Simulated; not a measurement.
**CH6FNSi: single points with varied inputs**

How do the results and run time of CH6FNSi respond when the settings are drawn wide?

The runs use an electronic-structure code, Gaussian basis; the settings change from run to run.

### 1 The relaxed structure

An earlier PBE0-D4 in a triple-zeta def2 set relaxation fixed the geometry.

SMILES `NC(F)[SiH3]`, 10 atoms, charge 0, spin multiplicity 1.

Atoms are counted from 1 here; the program's logs count them from 0.

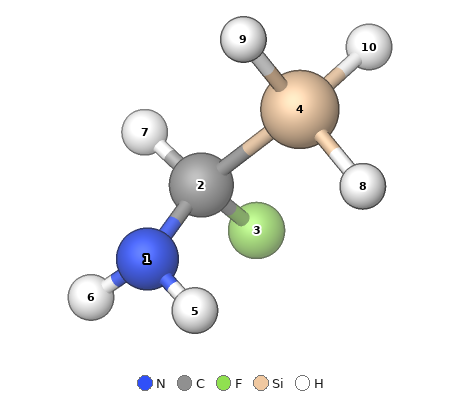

The geometry (nitrogen blue, carbon grey, fluorine green, silicon light orange, hydrogen white); atoms are numbered from 1 in the order of the file.

### 2 BLYP/x2c-TZVPPall

Options: atoms shaken by 0.03 Å, finite nuclei, D3(BJ) with three-body dispersion.

File in.yaml:

```yaml
crystal:
  periodic: [false, false, false]
  atoms:
    - {symbol: N, position_ang: [-0.669153, 1.092738, -0.732053]}
    - {symbol: C, position_ang: [0.470135, 0.484452, -0.241660]}
    - {symbol: F, position_ang: [1.327596, 0.117397, -1.258378]}
    - {symbol: Si, position_ang: [0.019969, -1.012062, 0.845354]}
    - {symbol: H, position_ang: [-1.322461, 0.458574, -1.231820]}
    - {symbol: H, position_ang: [-0.577415, 1.966284, -1.212352]}
    - {symbol: H, position_ang: [1.033201, 1.183631, 0.330822]}
    - {symbol: H, position_ang: [-0.926963, -1.871165, 0.140749]}
    - {symbol: H, position_ang: [-0.609871, -0.578874, 2.118891]}
    - {symbol: H, position_ang: [1.273799, -1.835207, 1.134479]}
basis:
  gaussian: {orbitals: x2c-TZVPPall, nuclear_model: gaussian}
hamiltonian: {xc: {name: BLYP}, dispersion: d3bjatm}
```

Started as:

```sh
dft run in.yaml --threads 2 --pin off --events-out ev --progress --plain --max-ram 4352MiB
```

The program printed:

```text
Functional definition: BLYP
  name "BLYP"
  cite "Becke, Phys. Rev. A 38, 3098 (1988) doi:10.1103/PhysRevA.38.3098"
  cite "Lee, Yang & Parr, Phys. Rev. B 37, 785 (1988) doi:10.1103/PhysRevB.37.785"
  parameter beta = 0.0042
  parameter a = 0.04918
  parameter b = 0.132
  parameter c = 0.2533
  parameter d = 0.349
  exchange = b88_x(beta = beta)
  correlation = lyp_c(a = a, b = b, c = c, d = d)
1147 factors; their error is unknown
mean field evaluation 1: about -13230.0890 eV, gradient 7.2e1 eV
mean field evaluation 2: about -13198.4890 eV, gradient 1.3e2 eV
mean field evaluation 4: about -13240.0205 eV, gradient 1.2e1 eV
mean field evaluation 8: about -13240.2238 eV, gradient 2.9e-1 eV
mean field evaluation 16: about -13240.1987 eV, gradient 1.5e-4 eV
mean field -13240.19871854 eV, -486.5683283773 hartree, gradient 3.0e-5 eV, S^2 0.000000; 0 other end points of the search recorded, 0 dependent functions left out
reference -13240.19905070 eV, -486.5683405840 hartree; 21, 21 occupied and 198, 198 virtual orbitals, 1147 factors
Total energy: -13240.57619288 eV, -486.5822003033 hartree
Relativity: scalar
```

It took 2.7 s on 2 threads of Arm Neoverse V1, shared host.

### 3 r2SCAN0/def2-TZVPD

Set apart from the defaults: a point charge of -1.00 e beside it, D3(BJ) with three-body dispersion.

File in.yaml:

```yaml
crystal:
  periodic: [false, false, false]
  atoms:
    - {symbol: N, position_ang: [-0.709346, 1.106177, -0.683676]}
    - {symbol: C, position_ang: [0.455500, 0.478494, -0.215259]}
    - {symbol: F, position_ang: [1.309789, 0.039188, -1.266284]}
    - {symbol: Si, position_ang: [0.043507, -1.040192, 0.858660]}
    - {symbol: H, position_ang: [-1.314635, 0.492150, -1.210329]}
    - {symbol: H, position_ang: [-0.533610, 1.953528, -1.206653]}
    - {symbol: H, position_ang: [1.050903, 1.206171, 0.345371]}
    - {symbol: H, position_ang: [-0.942284, -1.872066, 0.117618]}
    - {symbol: H, position_ang: [-0.551143, -0.588755, 2.142393]}
    - {symbol: H, position_ang: [1.274218, -1.825893, 1.121060]}
basis:
  gaussian: {orbitals: def2-TZVPD, point_charges: [{charge: -1.00, position_ang: [5.609, -0.361, -0.671]}]}
hamiltonian: {xc: {name: r2SCAN0}, dispersion: d3bjatm}
```

Same command.

The program printed:

```text
Functional definition: r2SCAN0
  name "r2SCAN0"
  cite "Bursch, Neugebauer, Ehlert & Grimme, J. Chem. Phys. 156, 134105 (2022) doi:10.1063/5.0086040"
  cite "Furness, Kaplan, Ning, Perdew & Sun, J. Phys. Chem. Lett. 11, 8208 (2020) doi:10.1021/acs.jpclett.0c02405"
  cite "Furness, Kaplan, Ning, Perdew & Sun, J. Phys. Chem. Lett. 11, 9248 (2020) doi:10.1021/acs.jpclett.0c03077"
  parent r2scan
  parameter a = 0.25
  parameter k0 = 0.174
  parameter k1 = 0.065
  parameter a1 = 4.9479
  exchange = (1 - a)*r2scan_x(k0 = k0, k1 = k1, a1 = a1) + a*exact_x
  correlation = r2scan_c
1152 factors; their error is unknown
mean field evaluation 1: about -13212.6742 eV, gradient 5.0e1 eV
mean field evaluation 2: about -13210.2226 eV, gradient 5.9e1 eV
mean field evaluation 4: about -13217.2374 eV, gradient 3.2e0 eV
mean field evaluation 8: about -13217.2525 eV, gradient 3.9e-2 eV
mean field evaluation 16: about -13217.2578 eV, gradient 3.1e-5 eV
mean field -13217.25780203 eV, -485.7252652453 hartree, gradient 3.1e-5 eV, S^2 0.000000; 0 other end points of the search recorded, 0 dependent functions left out
reference -13217.25781519 eV, -485.7252657291 hartree; 21, 21 occupied and 190, 190 virtual orbitals, 1152 factors
Total energy: -13217.31245227 eV, -485.7272736048 hartree
```

Wall time 6.5 s (2 threads of Arm Neoverse V1, shared host); peak memory 0.38 GiB.

### 4 wB97X/def2-SVPD

Set apart from the defaults: the search for lower states set to full.

Edit in.yaml of step 3 so:

```diff
@@ -14,3 +14,5 @@
 basis:
-  gaussian: {orbitals: def2-TZVPD, point_charges: [{charge: -1.00, position_ang: [5.609, -0.361, -0.671]}]}
-hamiltonian: {xc: {name: r2SCAN0}, dispersion: d3bjatm}
+  gaussian: {orbitals: def2-SVPD}
+hamiltonian: {xc: {name: wB97X}}
+scf: {lower_state_search: full}
+output: {forces: true}
```

The command is unchanged.

The program printed:

```text
Functional definition: wB97X
  name "wB97X"
  cite "Chai & Head-Gordon, J. Chem. Phys. 128, 084106 (2008) doi:10.1063/1.2834918"
  cite "Becke, J. Chem. Phys. 107, 8554 (1997) doi:10.1063/1.475007"
  parameter omega = 0.3/bohr
  parameter cx = 0.157706
  parameter cx1 = 0.726479
  parameter cx2 = 1.04760
  parameter cx3 = -5.70635
  parameter cx4 = 13.2794
  parameter css1 = -4.33879
  parameter css2 = 18.2308
  parameter css3 = -31.7430
  parameter css4 = 17.2901
  parameter cos1 = 2.37031
  parameter cos2 = -11.3995
  parameter cos3 = 6.58405
  parameter cos4 = -3.78132
  # The coefficients of nought are those of the uniform gas.
  exchange = spin_sum(e_x_unif_sr(omega)*poly(b97_u_x, 1 - cx, cx1, cx2, cx3, cx4)) + cx*exact_x_sr(omega)
      + exact_x_lr(omega)
  correlation = spin_sum(e_c_pw_same_spin*poly(b97_u_same, 1, css1, css2, css3, css4))
      + integral(e_c_pw_opposite_spin*poly(b97_u_opposite, 1, cos1, cos2, cos3, cos4))
1150 factors; their error is unknown
501 factors; integrals over basis functions are off by at most 1.1e-5 eV
mean field evaluation 1: about -13208.8242 eV, gradient 3.8e1 eV
mean field evaluation 2: about -13209.5866 eV, gradient 3.5e1 eV
mean field evaluation 4: about -13211.6153 eV, gradient 1.8e0 eV
mean field evaluation 8: about -13211.6428 eV, gradient 5.2e-2 eV
mean field evaluation 16: about -13208.8497 eV, gradient 3.8e1 eV
mean field -13211.64276077 eV, -485.5189162851 hartree, gradient 3.6e-5 eV, S^2 0.000000; 0 other end points of the search recorded, 0 dependent functions left out
the calculation of the forces begins
reference -13211.64272506 eV, -485.5189149729 hartree; 21, 21 occupied and 114, 114 virtual orbitals, 1150 factors
Total energy: -13211.64272506 eV, -485.5189149729 hartree
Atom 0 at    -0.709346     1.106177    -0.683676 Å, force     0.009731     0.055942    -0.072434 eV/Å
Atom 1 at     0.455500     0.478494    -0.215259 Å, force    -0.056867    -0.118846     0.221768 eV/Å
Atom 2 at     1.309789     0.039188    -1.266284 Å, force     0.078916    -0.025260    -0.173073 eV/Å
Atom 3 at     0.043507    -1.040192     0.858660 Å, force     0.019330    -0.089482     0.049579 eV/Å
Atom 4 at    -1.314635     0.492150    -1.210329 Å, force    -0.152292    -0.078247    -0.081930 eV/Å
Atom 5 at    -0.533610     1.953528    -1.206653 Å, force    -0.019673     0.138049    -0.052328 eV/Å
Atom 6 at     1.050903     1.206171     0.345371 Å, force     0.142427     0.153534     0.082867 eV/Å
Atom 7 at    -0.942284    -1.872066     0.117618 Å, force    -0.060093    -0.038498    -0.054297 eV/Å
Atom 8 at    -0.551143    -0.588755     2.142393 Å, force    -0.034407     0.041123     0.067386 eV/Å
Atom 9 at     1.274218    -1.825893     1.121060 Å, force     0.072927    -0.038313     0.012462 eV/Å
Dipole moment:    -0.201998     0.164699     0.052128 e Å
```

Wall time 8 s (2 threads of Arm Neoverse V1, shared host); peak memory 0.39 GiB.

Largest force 0.258 eV/Å, dipole 1.28 D.

### 5 revPBE0/ANO-RCC-VTZP

Options: atoms shaken by 0.15 Å, D3(BJ) with three-body dispersion.

File in.yaml:

```yaml
crystal:
  periodic: [false, false, false]
  atoms:
    - {symbol: N, position_ang: [-0.811221, 0.854532, -0.588253]}
    - {symbol: C, position_ang: [0.416020, 0.431150, -0.326816]}
    - {symbol: F, position_ang: [1.253758, 0.188588, -1.379576]}
    - {symbol: Si, position_ang: [0.120235, -1.155069, 0.985364]}
    - {symbol: H, position_ang: [-1.432270, 0.214444, -1.277232]}
    - {symbol: H, position_ang: [-0.650581, 2.064826, -1.417566]}
    - {symbol: H, position_ang: [1.269434, 1.323126, 0.653407]}
    - {symbol: H, position_ang: [-0.901963, -1.912107, -0.097827]}
    - {symbol: H, position_ang: [-0.419269, -0.850286, 2.278260]}
    - {symbol: H, position_ang: [1.199831, -1.999862, 0.920924]}
basis:
  gaussian: {orbitals: ANO-RCC-VTZP}
hamiltonian: {xc: {name: revPBE0}, dispersion: d3bjatm}
```

Same command.

The program printed:

```text
Functional definition: revPBE0
  name "revPBE0"
  cite "Zhang & Yang, Phys. Rev. Lett. 80, 890 (1998) doi:10.1103/PhysRevLett.80.890"
  cite "Adamo & Barone, J. Chem. Phys. 110, 6158 (1999) doi:10.1063/1.478522"
  cite "Perdew, Burke & Ernzerhof, Phys. Rev. Lett. 77, 3865 (1996) doi:10.1103/PhysRevLett.77.3865"
  parameter a = 0.25
  parameter kappa = 1.245
  parameter beta = 0.06672455060314922
  exchange = (1 - a)*pbe_x(kappa = kappa, mu = beta*pi^2/3) + a*exact_x
  correlation = pbe_c(beta = beta)
1390 factors; their error is unknown
mean field evaluation 1: about -13227.6299 eV, gradient 5.0e1 eV
mean field evaluation 2: about -13216.3185 eV, gradient 8.2e1 eV
mean field evaluation 4: about -13233.0924 eV, gradient 5.9e0 eV
mean field evaluation 8: about -13233.1480 eV, gradient 9.0e-2 eV
mean field evaluation 16: about -13233.2325 eV, gradient 4.9e-5 eV
mean field -13233.23251889 eV, -486.3123252619 hartree, gradient 4.9e-5 eV, S^2 0.000000; 0 other end points of the search recorded, 0 dependent functions left out
reference -13233.23258851 eV, -486.3123278206 hartree; 21, 21 occupied and 187, 187 virtual orbitals, 1390 factors
Total energy: -13233.68359212 eV, -486.3289018975 hartree
Relativity: scalar
```

Run time: 6.5 s. Hardware: 2 threads of Arm Neoverse V1, shared host; peak memory 0.43 GiB.

### 6 B3LYP/def2-SVP

Options: the search for lower states set to full.

File in.yaml:

```yaml
crystal:
  periodic: [false, false, false]
  atoms:
    - {symbol: N, position_ang: [-0.709346, 1.106177, -0.683676]}
    - {symbol: C, position_ang: [0.455500, 0.478494, -0.215259]}
    - {symbol: F, position_ang: [1.309789, 0.039188, -1.266284]}
    - {symbol: Si, position_ang: [0.043507, -1.040192, 0.858660]}
    - {symbol: H, position_ang: [-1.314635, 0.492150, -1.210329]}
    - {symbol: H, position_ang: [-0.533610, 1.953528, -1.206653]}
    - {symbol: H, position_ang: [1.050903, 1.206171, 0.345371]}
    - {symbol: H, position_ang: [-0.942284, -1.872066, 0.117618]}
    - {symbol: H, position_ang: [-0.551143, -0.588755, 2.142393]}
    - {symbol: H, position_ang: [1.274218, -1.825893, 1.121060]}
basis:
  gaussian: {orbitals: def2-SVP}
hamiltonian: {xc: {name: B3LYP}}
scf: {lower_state_search: full}
```

Same command.

The program printed:

```text
Functional definition: B3LYP
  name "B3LYP"
  cite "Stephens, Devlin, Chabalowski & Frisch, J. Phys. Chem. 98, 11623 (1994) doi:10.1021/j100096a001"
  cite "Becke, Phys. Rev. A 38, 3098 (1988) doi:10.1103/PhysRevA.38.3098"
  cite "Lee, Yang & Parr, Phys. Rev. B 37, 785 (1988) doi:10.1103/PhysRevB.37.785"
  cite "Vosko, Wilk & Nusair, Can. J. Phys. 58, 1200 (1980) doi:10.1139/p80-159"
  parameter a0 = 0.2
  parameter ax = 0.72
  parameter ac = 0.81
  exchange = (1 - a0 - ax)*slater_x + ax*b88_x + a0*exact_x
  correlation = (1 - ac)*vwn_rpa_c + ac*lyp_c
1022 factors; their error is unknown
mean field evaluation 1: about -13208.3642 eV, gradient 4.8e1 eV
mean field evaluation 2: about -13205.2687 eV, gradient 6.1e1 eV
mean field evaluation 4: about -13212.9604 eV, gradient 3.1e0 eV
mean field evaluation 8: about -13212.9763 eV, gradient 3.0e-2 eV
mean field evaluation 16: about -13208.3847 eV, gradient 4.8e1 eV
mean field -13212.99450302 eV, -485.5685918966 hartree, gradient 2.5e-5 eV, S^2 0.000000; 0 other end points of the search recorded, 0 dependent functions left out
reference -13212.99473813 eV, -485.5686005369 hartree; 21, 21 occupied and 69, 69 virtual orbitals, 1022 factors
Total energy: -13212.99473813 eV, -485.5686005369 hartree
```

Wall time 1.4 s (2 threads of Arm Neoverse V1, shared host).

### 7 wB97/def2-mTZVPP

This run has atoms shaken by 0.03 Å, a grid of angular degree 23, the search for lower states set to off.

File in.yaml:

```yaml
crystal:
  periodic: [false, false, false]
  atoms:
    - {symbol: N, position_ang: [-0.690194, 1.073900, -0.646712]}
    - {symbol: C, position_ang: [0.527658, 0.475355, -0.251246]}
    - {symbol: F, position_ang: [1.330110, 0.022013, -1.302951]}
    - {symbol: Si, position_ang: [0.040647, -1.018937, 0.850538]}
    - {symbol: H, position_ang: [-1.299760, 0.542404, -1.231304]}
    - {symbol: H, position_ang: [-0.522046, 1.952452, -1.194156]}
    - {symbol: H, position_ang: [1.049678, 1.206775, 0.336624]}
    - {symbol: H, position_ang: [-0.951380, -1.829510, 0.150891]}
    - {symbol: H, position_ang: [-0.548520, -0.561920, 2.167575]}
    - {symbol: H, position_ang: [1.245181, -1.798703, 1.078516]}
basis:
  gaussian: {orbitals: def2-mTZVPP, final_grid: {core_spheres: 8, valence_spheres: 7, degree: 23}}
hamiltonian: {xc: {name: wB97}}
scf: {lower_state_search: off}
output: {forces: true}
```

Same command.

The program printed:

```text
Functional definition: wB97
  name "wB97"
  cite "Chai & Head-Gordon, J. Chem. Phys. 128, 084106 (2008) doi:10.1063/1.2834918"
  cite "Becke, J. Chem. Phys. 107, 8554 (1997) doi:10.1063/1.475007"
  parameter omega = 0.4/bohr
  parameter cx1 = 1.13116
  parameter cx2 = -2.74915
  parameter cx3 = 12.0900
  parameter cx4 = -5.71642
  parameter css1 = -2.55352
  parameter css2 = 11.8926
  parameter css3 = -26.9452
  parameter css4 = 17.0927
  parameter cos1 = 3.99051
  parameter cos2 = -17.0066
  parameter cos3 = 1.07292
  parameter cos4 = 8.88211
  # The coefficients of nought are those of the uniform gas.
  exchange = spin_sum(e_x_unif_sr(omega)*poly(b97_u_x, 1, cx1, cx2, cx3, cx4)) + exact_x_lr(omega)
  correlation = spin_sum(e_c_pw_same_spin*poly(b97_u_same, 1, css1, css2, css3, css4))
      + integral(e_c_pw_opposite_spin*poly(b97_u_opposite, 1, cos1, cos2, cos3, cos4))
these checks for a lower state are left out or cut short: stability, starts, cluster_reference, orbital_swaps, neighbouring_geometries, increment
1082 factors; their error is unknown
425 factors; integrals over basis functions are off by at most 1.6e-5 eV
mean field evaluation 1: about -13217.2042 eV, gradient 3.9e1 eV
mean field evaluation 2: about -13218.1952 eV, gradient 3.5e1 eV
mean field evaluation 4: about -13220.0151 eV, gradient 1.8e0 eV
mean field evaluation 8: about -13220.0188 eV, gradient 3.7e-2 eV
mean field evaluation 16: about -13219.9925 eV, gradient 3.4e-5 eV
mean field -13219.99251353 eV, -485.8257640394 hartree, gradient 3.1e-6 eV, S^2 0.000000; 0 other end points of the search recorded, 0 dependent functions left out
the calculation of the forces begins
reference -13219.99250377 eV, -485.8257636807 hartree; 21, 21 occupied and 103, 103 virtual orbitals, 1082 factors
Total energy: -13219.99250377 eV, -485.8257636807 hartree
Atom 0 at    -0.690194     1.073900    -0.646712 Å, force     0.370868     2.526454    -1.164373 eV/Å
Atom 1 at     0.527658     0.475355    -0.251246 Å, force    -1.587651    -1.166092     0.956402 eV/Å
Atom 2 at     1.330110     0.022013    -1.302951 Å, force     0.437382     0.110913    -0.472011 eV/Å
Atom 3 at     0.040647    -1.018937     0.850538 Å, force     0.038004     0.583428     0.503177 eV/Å
Atom 4 at    -1.299760     0.542404    -1.231304 Å, force    -0.234652    -0.926033    -0.180412 eV/Å
Atom 5 at    -0.522046     1.952452    -1.194156 Å, force    -0.178177    -0.956453     0.873116 eV/Å
Atom 6 at     1.049678     1.206775     0.336624 Å, force     0.786732     0.493803     0.077743 eV/Å
Atom 7 at    -0.951380    -1.829510     0.150891 Å, force    -0.308779    -0.189393    -0.284284 eV/Å
Atom 8 at    -0.548520    -0.561920     2.167575 Å, force     0.265298    -0.080938    -0.509143 eV/Å
Atom 9 at     1.245181    -1.798703     1.078516 Å, force     0.410976    -0.395687     0.199786 eV/Å
Dipole moment:    -0.182551     0.176925     0.006368 e Å
Checks for a lower state left out: stability, starts, cluster_reference, orbital_swaps, neighbouring_geometries, increment
```

Wall time 1.4 s (2 threads of Arm Neoverse V1, shared host).

Largest force 2.806 eV/Å, dipole 1.22 D.

### 8 r2SCAN50/def2-SVPD

Set apart from the defaults: atoms shaken by 0.15 Å.

File in.yaml:

```yaml
crystal:
  periodic: [false, false, false]
  atoms:
    - {symbol: N, position_ang: [-0.747759, 1.153102, -0.787577]}
    - {symbol: C, position_ang: [0.377529, 0.398174, -0.256495]}
    - {symbol: F, position_ang: [1.409171, 0.134997, -1.318204]}
    - {symbol: Si, position_ang: [-0.054675, -1.121902, 0.771393]}
    - {symbol: H, position_ang: [-1.236296, 0.789407, -1.060668]}
    - {symbol: H, position_ang: [-0.689462, 2.051329, -0.965964]}
    - {symbol: H, position_ang: [0.862830, 1.482175, 0.169641]}
    - {symbol: H, position_ang: [-0.912599, -1.847902, -0.008878]}
    - {symbol: H, position_ang: [-0.740800, -0.569325, 2.358936]}
    - {symbol: H, position_ang: [1.095661, -1.985236, 1.021970]}
basis:
  gaussian: {orbitals: def2-SVPD}
hamiltonian: {xc: {name: r2SCAN50}}
output: {forces: true}
```

The command is unchanged.

The program printed:

```text
Functional definition: r2SCAN50
  name "r2SCAN50"
  cite "Bursch, Neugebauer, Ehlert & Grimme, J. Chem. Phys. 156, 134105 (2022) doi:10.1063/5.0086040"
  cite "Furness, Kaplan, Ning, Perdew & Sun, J. Phys. Chem. Lett. 11, 8208 (2020) doi:10.1021/acs.jpclett.0c02405"
  cite "Furness, Kaplan, Ning, Perdew & Sun, J. Phys. Chem. Lett. 11, 9248 (2020) doi:10.1021/acs.jpclett.0c03077"
  parent r2scan
  parameter a = 0.5
  parameter k0 = 0.174
  parameter k1 = 0.065
  parameter a1 = 4.9479
  exchange = (1 - a)*r2scan_x(k0 = k0, k1 = k1, a1 = a1) + a*exact_x
  correlation = r2scan_c
1322 factors; integrals over basis functions are off by at most 8.2e-4 eV
mean field evaluation 1: about -13194.9325 eV, gradient 4.9e1 eV
mean field evaluation 2: about -13195.6938 eV, gradient 4.5e1 eV
mean field evaluation 4: about -13199.4113 eV, gradient 1.9e0 eV
mean field evaluation 8: about -13199.5275 eV, gradient 1.4e-1 eV
mean field evaluation 16: about -13199.5275 eV, gradient 3.5e-5 eV
mean field -13199.52753201 eV, -485.0736898402 hartree, gradient 6.3e-6 eV, S^2 0.000000; 0 other end points of the search recorded, 0 dependent functions left out
the calculation of the forces begins
reference -13199.52754034 eV, -485.0736901463 hartree; 21, 21 occupied and 114, 114 virtual orbitals, 1322 factors
Total energy: -13199.52754034 eV, -485.0736901463 hartree
Atom 0 at    -0.747759     1.153102    -0.787577 Å, force    40.279454    21.679676    23.703308 eV/Å
Atom 1 at     0.377529     0.398174    -0.256495 Å, force     1.617158     7.541531    -1.663468 eV/Å
Atom 2 at     1.409171     0.134997    -1.318204 Å, force    -1.992628    -0.374242     1.622218 eV/Å
Atom 3 at    -0.054675    -1.121902     0.771393 Å, force     0.614089     2.307529     3.860087 eV/Å
Atom 4 at    -1.236296     0.789407    -1.060668 Å, force   -40.329036   -29.421498   -22.675381 eV/Å
Atom 5 at    -0.689462     2.051329    -0.965964 Å, force     0.648057     4.737913    -0.917807 eV/Å
Atom 6 at     0.862830     1.482175     0.169641 Å, force    -0.327070    -4.166521     0.205308 eV/Å
Atom 7 at    -0.912599    -1.847902    -0.008878 Å, force    -2.037749    -1.342452    -1.322581 eV/Å
Atom 8 at    -0.740800    -0.569325     2.358936 Å, force     1.147747    -0.998096    -2.983033 eV/Å
Atom 9 at     1.095661    -1.985236     1.021970 Å, force     0.379978     0.036160     0.171348 eV/Å
Dipole moment:    -0.378939     0.129425     0.167610 e Å
```

Wall time 6 s (2 threads of Arm Neoverse V1, shared host); peak memory 0.33 GiB.

Largest force 54.829 eV/Å, dipole 2.09 D.

(Part 1 of 2 ends here.)
